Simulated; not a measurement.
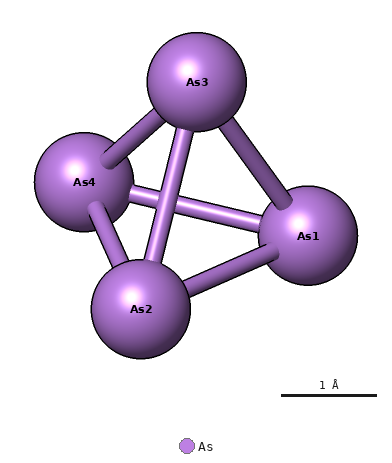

Fig. 1: The input geometry (ball-and-stick view, seen at a tilt; atoms are numbered from 1 in the order of the input). Bond lengths as drawn: As–As 2.46 Å.

As4 (charge −3): single-point calculation

As4 (AsAsAsAs tetrahedron), charge −3, multiplicity 2, computed with UKS PBEsol/def2-TZVPD.

Some settings of this run were made unusual or wrong on purpose. The geometry comes from this level: PBE-D4/def2-SVP.

Log:
```
Functional definition: PBEsol
  name "PBEsol"
  cite "Perdew et al., Phys. Rev. Lett. 100, 136406 (2008) doi:10.1103/PhysRevLett.100.136406"
  cite "Perdew, Burke & Ernzerhof, Phys. Rev. Lett. 77, 3865 (1996) doi:10.1103/PhysRevLett.77.3865"
  parent pbesol
  exchange = pbesol_x
  correlation = pbesol_c
these checks for a lower state are left out or cut short: starts
1628 factors; their error is unknown
mean field evaluation 1: about -243096.1282 eV, gradient 1.0e2 eV
mean field evaluation 2: about -242988.9843 eV, gradient 1.8e2 eV
mean field evaluation 4: about -243109.9538 eV, gradient 7.6e1 eV
mean field evaluation 8: about -243151.7560 eV, gradient 6.6e0 eV
mean field evaluation 16: about -243151.9361 eV, gradient 5.4e0 eV
mean field evaluation 32: about -243152.5736 eV, gradient 4.9e-2 eV
mean field -243152.57381412 eV, -8935.6922729347 hartree, gradient 2.4e-6 eV, S^2 1.754644; 0 other end points of the search recorded, 0 dependent functions left out
reference -243152.57384350 eV, -8935.6922740147 hartree; 68, 67 occupied and 148, 149 virtual orbitals, 1628 factors
Total energy: -243152.57384350 eV, -8935.6922740147 hartree
Checks for a lower state left out: starts
```

This output came from the following input.

Input:
```yaml
crystal:
  periodic: [false, false, false]
  atoms:
    - {symbol: As, position_ang: [1.412639, 0.036887, 0.527116]}
    - {symbol: As, position_ang: [-0.960784, 0.336613, 1.112803]}
    - {symbol: As, position_ang: [-0.147611, 1.006686, -1.113342]}
    - {symbol: As, position_ang: [-0.304235, -1.380176, -0.526567]}
basis:
  gaussian: {orbitals: def2-TZVPD}
total_charge: -3
magnetization: {spin_polarized: true, initial_magnetization: 1}
hamiltonian: {xc: {name: PBEsol}}
scf: {omitted_lower_state_checks: [starts]}
```

Run as:
```bash
dft run in.yaml --threads 4 --pin off --events-out ev --progress --plain --max-ram 3916MiB
```

What the run reported:

| quantity | value |
| --- | --- |
| outcome | converged |
| total energy | −243152.5738 eV |
| ⟨S²⟩ | 1.755 |
| SCF solution under orbital rotations | stable |
| hardware | 4 threads of Arm Neoverse V2, 23 GiB of memory available, shared host |
| wall time | 28 s (CPU time 1.7 min) |
| peak memory | 0.81 GiB |

What went wrong:

The input was spoiled on purpose: charge. The program still converged, but the numbers can't be taken as results for the intended system. ⟨S²⟩ is 1.75 against 0.75 for a pure state: the solution is spin-contaminated.
